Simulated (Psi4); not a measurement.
**NCO (nco radical): UB3LYP/6-31G(d) (spherical functions)**

What is the vertical doublet–quartet gap of NCO (nco radical) at UB3LYP/6-31G* (spherical functions)? Input form: a Python script.

The calculation is run with Psi4 1.11.

**Experimental background.**

NIST CCCBDB quotes, for the gas: dipole moment 0.64 D.

How close the calculation comes is told below.

## Step 1: The molecule

The species is NCO (3 atoms), meant as a doublet with charge 0. SMILES: `[N]=C=O`. The coordinates come from a PBE0-D4/def2-TZVP relaxation.

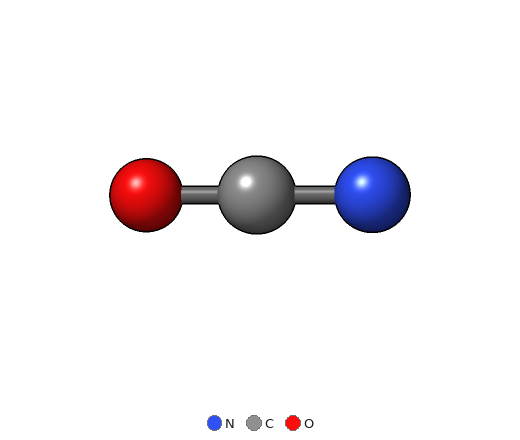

The structure, seen from a chosen angle (nitrogen blue, carbon grey, oxygen red).

## Step 2: A single-point energy at UB3LYP/6-31G(d) (spherical functions)

Contents of cno.py:

```python
import psi4

psi4.set_memory('1600 MB')
psi4.set_num_threads(1)
psi4.set_output_file('psi4.out', False)

geom = psi4.geometry("""
0 2
N      1.82963283     0.79954312     1.09452937
C     -0.02607822    -0.01133836    -0.01568473
O     -1.80355461    -0.78820477    -1.07903362
units au
symmetry c1
""")

psi4.set_options({
    'basis': '6-31G*',
    'reference': 'uks',
    'puream': True,
    'e_convergence': 1e-09,
    'd_convergence': 1e-08,
    'scf_type': 'pk',
    'dft_radial_points': 99,
    'dft_spherical_points': 590,
    'maxiter': 100,
})

e, wfn = psi4.energy('b3lyp', return_wfn=True)
psi4.oeprop(wfn, 'QUADRUPOLE', 'DIPOLE', 'LOWDIN_CHARGES')
print(f'b3lyp energy: {e:.10f} Eh')
```

Started as:

```console
$ python cno.py
```

psi4.out (excerpt; [...] marks lines left out):

```text
[...]
  Running in c1 symmetry.
[...]
  Nuclear repulsion =   52.268880537421687
[...]
  Multiplicity = 2
[...]
  Nalpha       = 11
  Nbeta        = 10
[...]
    Number of basis functions: 42
[...]
   @UKS iter   1:  -167.90936268575297   -3.83333e-01   1.06375e-02 ADIIS/DIIS
[...]
   @UKS iter  13:  -167.99678965477307   -5.68434e-14   4.32291e-09 DIIS
[...]
   @S^2 Observed:                7.618939476E-01
[...]
    Orbital Energies [Eh]
    ---------------------
    Alpha Occupied:
       1A    -19.266454     2A    -14.411150     3A    -10.347073
       4A     -1.167001     5A     -0.966238     6A     -0.565474
       7A     -0.520188     8A     -0.497574     9A     -0.435037
      10A     -0.366324    11A     -0.328595
    Alpha Virtual:
      12A      0.021765    13A      0.043376    14A      0.115156
      15A      0.375924    16A      0.480381    17A      0.489960
      18A      0.602920    19A      0.612938    20A      0.711117
      21A      0.735613    22A      0.766016    23A      0.949093
      24A      0.966371    25A      1.009120    26A      1.316218
[...]
  @UKS Final Energy:  -167.99678965477307
   => Energetics <=
    Nuclear Repulsion Energy =             52.2688805374216869
    One-Electron Energy =                -331.2337802735930268
    Two-Electron Energy =                 127.7987783302096858
    DFT Exchange-Correlation Energy =     -16.8306682488114312
    Empirical Dispersion Energy =           0.0000000000000000
    VV10 Nonlocal Energy =                  0.0000000000000000
    Total Energy =                       -167.9967896547730675
[...]
 Multipole Moments:
 ------------------------------------------------------------------------------------
     Multipole            Electronic (a.u.)      Nuclear  (a.u.)        Total (a.u.)
 ------------------------------------------------------------------------------------
 L = 1.  Multiply by 2.5417464519 to convert [e a0] to [Debye]
 Dipole X            :          0.0000370           -0.0000003            0.0000367
 Dipole Y            :         -0.0000198            0.0000002           -0.0000196
 Dipole Z            :         -0.2885385           -0.0091017           -0.2976402
 Magnitude           :                                                    0.2976402
 L = 2.  Multiply by 1.3450342976 to convert [e a0^2] to [Debye ang]
 Quadrupole XX       :        -10.8073868            0.0000001          -10.8073867
 Quadrupole XY       :         -0.3866261           -0.0000001           -0.3866261
[...]
```

On the terminal:

```text
b3lyp energy: -167.9967896548 Eh
```

It took 4.8 s on 1 thread of Intel Xeon 6975P-C (Granite Rapids), shared host; peak memory 0.4 GiB.

## Step 3: The quartet: energy and gradient at UB3LYP/6-31G(d) (spherical functions)

Contents of cno.xyz:

```xyz
3
CNO
N      0.968200     0.423100     0.579200
C     -0.013800    -0.006000    -0.008300
O     -0.954400    -0.417100    -0.571000
```

Contents of job.py:

```python
import psi4

psi4.set_memory(1600000000)
psi4.set_num_threads(1)
psi4.set_output_file('cno.out', False)

with open('cno.xyz') as f:
    atoms = ''.join(f.readlines()[2:])
geom = psi4.geometry('0 4\n' + atoms + 'symmetry c1')

psi4.set_options({
    'reference': 'uks',
    'puream': True,
    'e_convergence': 1e-09,
    'd_convergence': 1e-08,
    'scf_type': 'pk',
    'dft_radial_points': 99,
    'dft_spherical_points': 590,
    'maxiter': 100,
})

e = psi4.gradient("b3lyp/6-31G*")
print('gradient / Eh bohr^-1')
print(e.np.round(6))
for k, v in sorted(psi4.core.scalar_variables().items()):
    print(f'{k:45s} {v:18.10f}')
```

Started as:

```console
$ python job.py
```

cno.out (excerpt; [...] marks lines left out):

```text
[...]
  Running in c1 symmetry.
[...]
  Nuclear repulsion =   52.268880456139911
[...]
  Multiplicity = 4
[...]
  Nalpha       = 12
  Nbeta        = 9
[...]
    Number of basis functions: 42
[...]
   @UKS iter   1:  -167.70342706645718   -1.77397e-01   7.29795e-03 DIIS/ADIIS
[...]
   @UKS iter  12:  -167.75444324844008   -1.53477e-12   7.61510e-09 DIIS
[...]
   @S^2 Observed:                3.766890521E+00
[...]
  @UKS Final Energy:  -167.75444324844008
   => Energetics <=
    Nuclear Repulsion Energy =             52.2688804561399110
    One-Electron Energy =                -331.1223440120174928
    Two-Electron Energy =                 127.9810282793077789
    DFT Exchange-Correlation Energy =     -16.8820079718703120
    Empirical Dispersion Energy =           0.0000000000000000
    VV10 Nonlocal Energy =                  0.0000000000000000
    Total Energy =                       -167.7544432484400829
[...]
 Multipole Moments:
 ------------------------------------------------------------------------------------
     Multipole            Electronic (a.u.)      Nuclear  (a.u.)        Total (a.u.)
 ------------------------------------------------------------------------------------
 L = 1.  Multiply by 2.5417464519 to convert [e a0] to [Debye]
 Dipole X            :         -0.0001166           -0.0000003           -0.0001170
 Dipole Y            :          0.0000635            0.0000002            0.0000637
 Dipole Z            :         -0.0428639           -0.0091017           -0.0519656
 Magnitude           :                                                    0.0519657
[...]
  -Total Gradient:
     Atom            X                  Y                   Z
    ------   -----------------  -----------------  -----------------
       1        0.000030352768    -0.000016530407    -0.245485412045
       2       -0.000071022086     0.000038686641     0.118519520818
       3        0.000040672385    -0.000022157907     0.126966244727
[...]
```

On the terminal:

```text
gradient / Eh bohr^-1
[[ 3.00000e-05 -1.70000e-05 -2.45485e-01]
 [-7.10000e-05  3.90000e-05  1.18520e-01]
 [ 4.10000e-05 -2.20000e-05  1.26966e-01]]
CURRENT ENERGY                                   -167.7544432484
CURRENT REFERENCE ENERGY                         -167.7544432484
DD SOLVATION ENERGY                                 0.0000000000
DFT FUNCTIONAL TOTAL ENERGY                      -167.7544432484
DFT TOTAL ENERGY                                 -167.7544432484
DFT VV10 ENERGY                                     0.0000000000
DFT XC ENERGY                                     -16.8820079719
GRID ELECTRONS ALPHA                               11.9999999959
GRID ELECTRONS BETA                                 9.0000000005
GRID ELECTRONS TOTAL                               20.9999999964
NUCLEAR REPULSION ENERGY                           52.2688804561
ONE-ELECTRON ENERGY                              -331.1223440120
PCM POLARIZATION ENERGY                             0.0000000000
PE ENERGY                                           0.0000000000
SCF ITERATION ENERGY                             -167.7544432484
SCF ITERATIONS                                     12.0000000000
SCF TOTAL ENERGY                                 -167.7544432484
TWO-ELECTRON ENERGY                               127.9810282793
XC GRID RADIAL POINTS                              99.0000000000
XC GRID SPHERICAL POINTS                          590.0000000000
XC GRID TOTAL POINTS                           164394.0000000000
```

Run time: 5.4 s. Hardware: 1 thread of Intel Xeon 6975P-C (Granite Rapids), shared host; peak memory 0.4 GiB.

## Step 4: What came out

At UB3LYP/6-31G* (spherical functions):

| quantity | value |
| --- | --- |
| doublet: total energy | -167.99679 Eh |
| doublet: dipole moment | 0.76 D |
| doublet: HOMO energy (highest over α and β) | -8.53 eV |
| doublet: LUMO energy (lowest over α and β) | -5.94 eV |
| doublet: ⟨S²⟩ | 0.762 |
| quartet: total energy | -167.75444 Eh |
| quartet: dipole moment | 0.13 D |
| quartet: HOMO energy (highest over α and β) | -1.79 eV |
| quartet: ⟨S²⟩ | 3.767 |
| quartet: largest force on an atom | 12.623 eV/Å |
| vertical energy of the quartet above the doublet | 6.595 eV |

What this shows: At this shape the quartet lies 6.59 eV (152 kcal/mol) above the doublet. Experiment gives 0.64 D for the dipole moment (NIST CCCBDB), so the computed value is 0.12 D (18 %) too high.
